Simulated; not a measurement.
# GaHS: single-point calculation

The run: single-point calculation of GaHS. Method and program: RHF-MP2, frozen core/def2-QZVPP.

The geometry comes from this level: PBE0-D4/def2-TZVP.

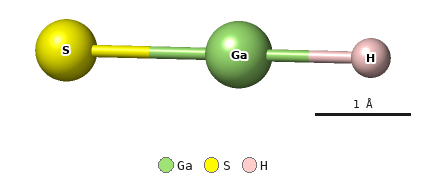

The structure (ball-and-stick view, seen at a tilt). Sticks mark near contacts.

The input:
```yaml
crystal:
  periodic: [false, false, false]
  atoms:
    - {symbol: Ga, position_ang: [-0.808563, 0.397724, -1.194694]}
    - {symbol: S, position_ang: [-0.019419, -1.258127, -2.001100]}
    - {symbol: H, position_ang: [-1.412505, 1.664993, -0.577474]}
basis:
  gaussian: {orbitals: "def2-QZVPP.json"}
correlation: {method: mp2}
```

Run on 2 CPU threads, shared host.

What the program printed:
```
Functional definition: HF
  name "HF"
  cite "Fock, Z. Phys. 61, 126 (1930) doi:10.1007/BF01340294"
  parent pbe
  exchange = exact_x
  correlation = 0
1190 factors; integrals over basis functions are off by at most 8.7e-4 eV
mean field evaluation 1: about -63167.6278 eV, gradient 2.3e1 eV
mean field evaluation 2: about -63167.6835 eV, gradient 2.3e1 eV
mean field evaluation 4: about -63169.6316 eV, gradient 2.8e0 eV
mean field evaluation 8: about -63169.6573 eV, gradient 2.8e-1 eV
mean field evaluation 16: about -63169.6578 eV, gradient 2.2e-6 eV
mean field -63169.65783400 eV, -2321.4421074676 hartree, gradient 2.2e-6 eV, S^2 0.000000; 0 other end points of the search recorded, 0 dependent functions left out
14 core orbitals not correlated: weight in the atoms' cores, before any rotation towards them, 1.000 or more for the frozen orbitals, at most 0.000 for the correlated occupied ones
reference -63169.65783400 eV, -2321.4421074676 hartree; 10, 10 occupied and 165, 165 virtual orbitals, 1190 factors
second order -17.76240473 eV of doubles, -0.00000000 eV of singles
Total energy: -63187.42023873 eV, -2322.0948638016 hartree
```

Summary:

```tsv
quantity	value
outcome	converged
total energy	−63187.4202 eV
mean-field energy	−63169.6578 eV
SCF solution under orbital rotations	stable
wall time	5.5 s (CPU time 9.9 s)
peak memory	0.4 GiB
```
